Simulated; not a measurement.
**GaBHCl (triplet): correlated methods under varied settings at distance Ga2–Cl3 = 2.287 Å**

Aim: run GaBHCl (triplet) at one geometry under a spread of methods and options, and see what each costs and gives.

Method: the settings change from run to run; program: unnamed code, Gaussian basis.

40 further runs of the same task are left out: 1 for a known fault of the program, 34 that didn't finish, 5 set aside as unsound or not needed.

### 1 The system

The geometry derives from a PBE0/def2-TZVP stationary point (not a proven minimum). One bond is set to the value named and the two fragments are kept rigid. No spin-orbit coupling is included. The filled d shell of Ga may be among the frozen orbitals whatever the setting's name suggests; the logs give the count.

4 atoms, charge 0, spin multiplicity 3.

Atoms are counted from 1 here; the program's logs count them from 0.

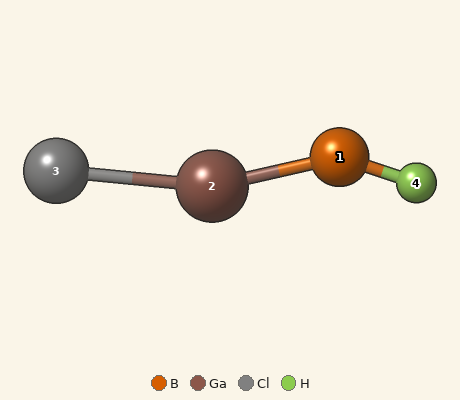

The geometry (boron orange, gallium brown, chlorine grey, hydrogen green); atoms are numbered from 1 in the order of the file.

### 2 BCCD(T) on ROHF/cc-pVDZ

in.yaml

```yaml
crystal:
  periodic: [false, false, false]
  atoms:
    - {symbol: B, position_ang: [0.000000, -0.338052, 2.349951]}
    - {symbol: Ga, position_ang: [0.000000, 0.102903, 0.493011]}
    - {symbol: Cl, position_ang: [0.000000, -0.100097, -1.784962]}
    - {symbol: H, position_ang: [0.000000, 0.028489, 3.475138]}
basis:
  gaussian: {orbitals: cc-pVDZ, fitting: {mean_field: def2-universal-jkfit}}
magnetization: {spin_polarized: false, initial_magnetization: 2}
correlation: {method: bccd_t, electrons: outside_noble_gas}
```

Run with:

```
$ dft run in.yaml --threads 1 --pin off --events-out ev --progress --plain --max-ram 2393MiB
```

Output:

```text
Functional definition: HF
  name "HF"
  cite "Fock, Z. Phys. 61, 126 (1930) doi:10.1007/BF01340294"
  parent pbe
  exchange = exact_x
  correlation = 0
487 factors; integrals over basis functions are off by at most 2.5e-1 eV
mean field evaluation 1: about -65521.9810 eV, gradient 1.5e1 eV
mean field evaluation 2: about -65523.1378 eV, gradient 6.8e0 eV
mean field evaluation 4: about -65523.3331 eV, gradient 2.9e-1 eV
mean field evaluation 8: about -65521.9800 eV, gradient 1.5e1 eV
mean field evaluation 16: about -65521.4775 eV, gradient 5.4e-1 eV
mean field evaluation 32: about -65520.6899 eV, gradient 3.4e0 eV
mean field -65523.33635122 eV, -2407.9381975947 hartree, gradient 1.4e-6 eV, S^2 2.000000; 2 other end points of the search recorded, 0 dependent functions left out
mean field evaluation 64: about -65523.4802 eV, gradient 2.4e-1 eV
determinant -65523.33635122 eV, -2407.9381975947 hartree, with singles and doubles -65530.96083449 eV, -2408.2183921868 hartree
determinant -65521.49501343 eV, -2407.8705296792 hartree, with singles and doubles -65528.87098745 eV, -2408.1415917247 hartree
determinant -65520.40899197 eV, -2407.8306191266 hartree, with singles and doubles -65528.17278536 eV, -2408.1159332713 hartree
20 core orbitals not correlated: weight in the atoms' cores, before any rotation towards them, 0.990 or more for the frozen orbitals, at most 0.009 for the correlated occupied ones
reference -65523.33635122 eV, -2407.9381975947 hartree; 8, 6 occupied and 36, 38 virtual orbitals, 487 factors
second order -6.66326018 eV of doubles, -0.07119125 eV of singles
cycle   1  -7.61724066 eV  change    7.2e-3 eV  update   6.5e-3
cycle   2  -7.61701233 eV  change    2.3e-4 eV  update   1.7e-3
cycle   3  -7.61629570 eV  change    7.2e-4 eV  update   9.8e-4
cycle   4  -7.61583592 eV  change    4.6e-4 eV  update   4.6e-4
cycle   5  -7.61595875 eV  change   -1.2e-4 eV  update   2.6e-4
cycle   6  -7.61600271 eV  change   -4.4e-5 eV  update   1.2e-4
cycle   7  -7.61600867 eV  change   -6.0e-6 eV  update   6.0e-5
cycle   8  -7.61601155 eV  change   -2.9e-6 eV  update   2.6e-5
cycle   9  -7.61601084 eV  change    7.1e-7 eV  update   1.3e-5
perturbative correction -0.23664427 eV, -0.0086965164 hartree
Total energy: -65531.18900632 eV, -2408.2267773471 hartree
```

Wall time 6 s (1 thread of AMD EPYC 7R43, shared host).

From the report: correlation -7.8527 eV; largest double amplitude 0.06.

### 3 BCCD(T) on UHF/def2-SVP

in.yaml, as its differences from that of step 2:

```diff
@@ -8,4 +8,5 @@
 basis:
-  gaussian: {orbitals: cc-pVDZ, fitting: {mean_field: def2-universal-jkfit}}
-magnetization: {spin_polarized: false, initial_magnetization: 2}
+  gaussian: {orbitals: def2-SVP}
+magnetization: {spin_polarized: true, initial_magnetization: 2}
 correlation: {method: bccd_t, electrons: outside_noble_gas}
+accuracy: high
```

Same command.

Output:

```text
Functional definition: HF
  name "HF"
  cite "Fock, Z. Phys. 61, 126 (1930) doi:10.1007/BF01340294"
  parent pbe
  exchange = exact_x
  correlation = 0
1270 factors; integrals over basis functions are off by at most 4.6e-9 eV
mean field evaluation 1: about -65511.4450 eV, gradient 1.2e1 eV
mean field evaluation 2: about -65511.4727 eV, gradient 1.2e1 eV
mean field evaluation 4: about -65512.8805 eV, gradient 2.2e0 eV
mean field evaluation 8: about -65512.9516 eV, gradient 3.6e-1 eV
mean field evaluation 16: about -65512.9559 eV, gradient 5.1e-7 eV
mean field evaluation 32: about -65512.9557 eV, gradient 8.3e-2 eV
mean field evaluation 64: about -65509.5893 eV, gradient 8.6e-2 eV
mean field evaluation 96: about -65510.0494 eV, gradient 4.0e-3 eV
mean field evaluation 128: about -65510.6086 eV, gradient 1.8e0 eV
mean field evaluation 160: about -65509.5428 eV, gradient 2.1e-1 eV
mean field -65512.95585261 eV, -2407.5567213072 hartree, gradient 2.7e-8 eV, S^2 2.025514; 5 other end points of the search recorded, 0 dependent functions left out
determinant -65512.95585261 eV, -2407.5567213072 hartree, with singles and doubles -65520.39301871 eV, -2407.8300321203 hartree
determinant -65511.10453306 eV, -2407.4886865686 hartree, with singles and doubles -65518.27960598 eV, -2407.7523656347 hartree
determinant -65510.04935253 eV, -2407.4499093991 hartree, with singles and doubles -65517.57650964 eV, -2407.7265273210 hartree
determinant -65509.58969355 eV, -2407.4330172432 hartree, with singles and doubles -65516.83674288 eV, -2407.6993413940 hartree
20 core orbitals not correlated: weight in the atoms' cores, before any rotation towards them, 0.990 or more for the frozen orbitals, at most 0.010 for the correlated occupied ones
reference -65512.95585261 eV, -2407.5567213072 hartree; 8, 6 occupied and 41, 43 virtual orbitals, 1270 factors
second order -6.52393615 eV of doubles, -0.00000000 eV of singles
cycle   1  -7.42499936 eV  change    1.2e-2 eV  update   7.2e-3
cycle   2  -7.42473278 eV  change    2.7e-4 eV  update   2.6e-3
cycle   3  -7.42390900 eV  change    8.2e-4 eV  update   1.8e-3
cycle   4  -7.42344412 eV  change    4.6e-4 eV  update   1.0e-3
cycle   5  -7.42394480 eV  change   -5.0e-4 eV  update   5.0e-4
cycle   6  -7.42394696 eV  change   -2.2e-6 eV  update   1.9e-4
cycle   7  -7.42392479 eV  change    2.2e-5 eV  update   7.6e-5
cycle   8  -7.42391505 eV  change    9.7e-6 eV  update   3.4e-5
cycle   9  -7.42390635 eV  change    8.7e-6 eV  update   1.6e-5
cycle  10  -7.42390464 eV  change    1.7e-6 eV  update   6.3e-6
cycle  11  -7.42390631 eV  change   -1.7e-6 eV  update   2.7e-6
cycle  12  -7.42390663 eV  change   -3.2e-7 eV  update   1.1e-6
cycle  13  -7.42390672 eV  change   -9.7e-8 eV  update   4.4e-7
cycle  14  -7.42390672 eV  change    5.9e-9 eV  update   2.1e-7
cycle  15  -7.42390667 eV  change    4.3e-8 eV  update   9.7e-8
cycle  16  -7.42390668 eV  change   -2.4e-9 eV  update   4.9e-8
cycle  17  -7.42390670 eV  change   -2.2e-8 eV  update   3.2e-8
cycle  18  -7.42390657 eV  change    1.3e-7 eV  update   1.0e-7
cycle  19  -7.42390657 eV  change    1.6e-9 eV  update   3.4e-8
cycle  20  -7.42390657 eV  change   -5.2e-9 eV  update   1.2e-8
cycle  21  -7.42390658 eV  change   -1.5e-9 eV  update   5.1e-9
cycle  22  -7.42390658 eV  change   6.6e-11 eV  update   2.1e-9
cycle  23  -7.42390657 eV  change   6.6e-10 eV  update  9.1e-10
perturbative correction -0.24101359 eV, -0.0088570862 hartree
Total energy: -65520.62077278 eV, -2407.8384019279 hartree
```

Run time: 19 s. Hardware: 1 thread of AMD EPYC 7R43, shared host; peak memory 0.37 GiB.

From the report: ⟨S²⟩ of the determinant 2.026 (pure triplet: 2.00); correlation -7.6649 eV; largest double amplitude 0.06.

### 4 MP2 on UHF/cc-pVDZ

in.yaml, as its differences from that of step 3:

```diff
@@ -8,5 +8,4 @@
 basis:
-  gaussian: {orbitals: def2-SVP}
+  gaussian: {orbitals: cc-pVDZ}
 magnetization: {spin_polarized: true, initial_magnetization: 2}
-correlation: {method: bccd_t, electrons: outside_noble_gas}
-accuracy: high
+correlation: {method: mp2, electrons: outside_noble_gas}
```

Launched as before.

Output:

```text
Functional definition: HF
  name "HF"
  cite "Fock, Z. Phys. 61, 126 (1930) doi:10.1007/BF01340294"
  parent pbe
  exchange = exact_x
  correlation = 0
695 factors; integrals over basis functions are off by at most 6.6e-4 eV
mean field evaluation 1: about -65521.9472 eV, gradient 1.1e1 eV
mean field evaluation 2: about -65521.9713 eV, gradient 1.1e1 eV
mean field evaluation 4: about -65523.4106 eV, gradient 1.8e0 eV
mean field evaluation 8: about -65523.4834 eV, gradient 2.5e-1 eV
mean field evaluation 16: about -65523.4860 eV, gradient 2.5e-6 eV
mean field -65523.48600382 eV, -2407.9436972265 hartree, gradient 2.5e-6 eV, S^2 2.025973; 4 other end points of the search recorded, 0 dependent functions left out
20 core orbitals not correlated: weight in the atoms' cores, before any rotation towards them, 0.990 or more for the frozen orbitals, at most 0.009 for the correlated occupied ones
reference -65523.48600382 eV, -2407.9436972265 hartree; 8, 6 occupied and 36, 38 virtual orbitals, 695 factors
second order -6.55753715 eV of doubles, -0.00000000 eV of singles
Total energy: -65530.04354097 eV, -2408.1846822717 hartree
```

Wall time 2.2 s (1 thread of AMD EPYC 7R43, shared host).

From the report: ⟨S²⟩ of the determinant 2.026 (pure triplet: 2.00).

### 5 BCCD(T) on UHF/cc-pVDZ

in.yaml, as its differences from that of step 4:

```diff
@@ -10,2 +10,4 @@
 magnetization: {spin_polarized: true, initial_magnetization: 2}
-correlation: {method: mp2, electrons: outside_noble_gas}
+hamiltonian: {pseudopotentials: {relativity: scalar}}
+correlation: {method: bccd_t, electrons: outside_noble_gas, diis_vectors: 2}
+output: {forces: true}
```

The command is unchanged.

Output:

```text
Functional definition: HF
  name "HF"
  cite "Fock, Z. Phys. 61, 126 (1930) doi:10.1007/BF01340294"
  parent pbe
  exchange = exact_x
  correlation = 0
693 factors; integrals over basis functions are off by at most 6.6e-4 eV
mean field evaluation 1: about -65965.0871 eV, gradient 1.1e1 eV
mean field evaluation 2: about -65965.1079 eV, gradient 1.1e1 eV
mean field evaluation 4: about -65966.5591 eV, gradient 1.9e0 eV
mean field evaluation 8: about -65966.6343 eV, gradient 2.6e-1 eV
mean field evaluation 16: about -65966.6372 eV, gradient 2.5e-6 eV
mean field evaluation 32: about -65966.3171 eV, gradient 2.3e0 eV
mean field evaluation 64: about -65963.3425 eV, gradient 6.1e-1 eV
mean field evaluation 96: about -65963.7882 eV, gradient 3.7e-2 eV
mean field evaluation 128: about -65964.8404 eV, gradient 1.4e-2 eV
mean field evaluation 160: about -65963.7880 eV, gradient 5.5e-2 eV
mean field -65966.63723463 eV, -2424.2292045799 hartree, gradient 2.5e-6 eV, S^2 2.025889; 7 other end points of the search recorded, 0 dependent functions left out
determinant -65966.63723463 eV, -2424.2292045799 hartree, with singles and doubles -65974.12900935 eV, -2424.5045222228 hartree
determinant -65964.84037054 eV, -2424.1631710427 hartree, with singles and doubles -65972.07006762 eV, -2424.4288575099 hartree
determinant -65963.78832795 eV, -2424.1245091907 hartree, with singles and doubles -65971.36023438 eV, -2424.4027716193 hartree
determinant -65963.35611609 eV, -2424.1086256978 hartree, with singles and doubles -65970.63731467 eV, -2424.3762048100 hartree
20 core orbitals not correlated: weight in the atoms' cores, before any rotation towards them, 0.989 or more for the frozen orbitals, at most 0.010 for the correlated occupied ones
reference -65966.63723463 eV, -2424.2292045799 hartree; 8, 6 occupied and 36, 38 virtual orbitals, 693 factors
second order -6.56538216 eV of doubles, -0.00000000 eV of singles
cycle   1  -7.48066157 eV  change    1.1e-2 eV  update   7.7e-3
cycle   2  -7.48047247 eV  change    1.9e-4 eV  update   2.9e-3
cycle   3  -7.47979724 eV  change    6.8e-4 eV  update   2.0e-3
cycle   4  -7.47923665 eV  change    5.6e-4 eV  update   1.2e-3
cycle   5  -7.47966405 eV  change   -4.3e-4 eV  update   6.0e-4
cycle   6  -7.47960656 eV  change    5.7e-5 eV  update   2.9e-4
cycle   7  -7.47968771 eV  change   -8.1e-5 eV  update   1.3e-4
cycle   8  -7.47968901 eV  change   -1.3e-6 eV  update   7.9e-5
cycle   9  -7.47969500 eV  change   -6.0e-6 eV  update   4.4e-5
cycle  10  -7.47968659 eV  change    8.4e-6 eV  update   3.1e-5
cycle  11  -7.47968861 eV  change   -2.0e-6 eV  update   1.9e-5
cycle  12  -7.47968602 eV  change    2.6e-6 eV  update   1.2e-5
cycle  13  -7.47968720 eV  change   -1.2e-6 eV  update   8.9e-6
cycle  14  -7.47968689 eV  change    3.1e-7 eV  update   5.4e-6
cycle  15  -7.47968811 eV  change   -1.2e-6 eV  update   3.6e-6
cycle  16  -7.47968816 eV  change   -5.0e-8 eV  update   2.3e-6
cycle  17  -7.47968854 eV  change   -3.8e-7 eV  update   1.4e-6
cycle  18  -7.47968850 eV  change    3.7e-8 eV  update   9.5e-7
cycle  19  -7.47968855 eV  change   -4.8e-8 eV  update   6.7e-7
perturbative correction -0.23863335 eV, -0.0087696140 hartree
the calculation of the forces begins
Total energy: -65974.35555653 eV, -2424.5128476783 hartree
Relativity: scalar
Atom 0 at     0.000000    -0.338052     2.349951 Å, force     0.000000    -0.323711     0.276033 eV/Å
Atom 1 at     0.000000     0.102903     0.493011 Å, force     0.000000     0.067307    -2.402619 eV/Å
Atom 2 at     0.000000    -0.100097    -1.784962 Å, force     0.000000     0.126927     1.743323 eV/Å
Atom 3 at     0.000000     0.028489     3.475138 Å, force    -0.000000     0.129476     0.383262 eV/Å
Dipole moment:    -0.000000     0.103842     0.120541 e Å
```

Run time: 18 s. Hardware: 1 thread of AMD EPYC 7R43, shared host; peak memory 0.31 GiB.

From the report: ⟨S²⟩ of the determinant 2.026 (pure triplet: 2.00); correlation -7.7183 eV; largest double amplitude 0.06.

(Part 1 of 2 ends here.)
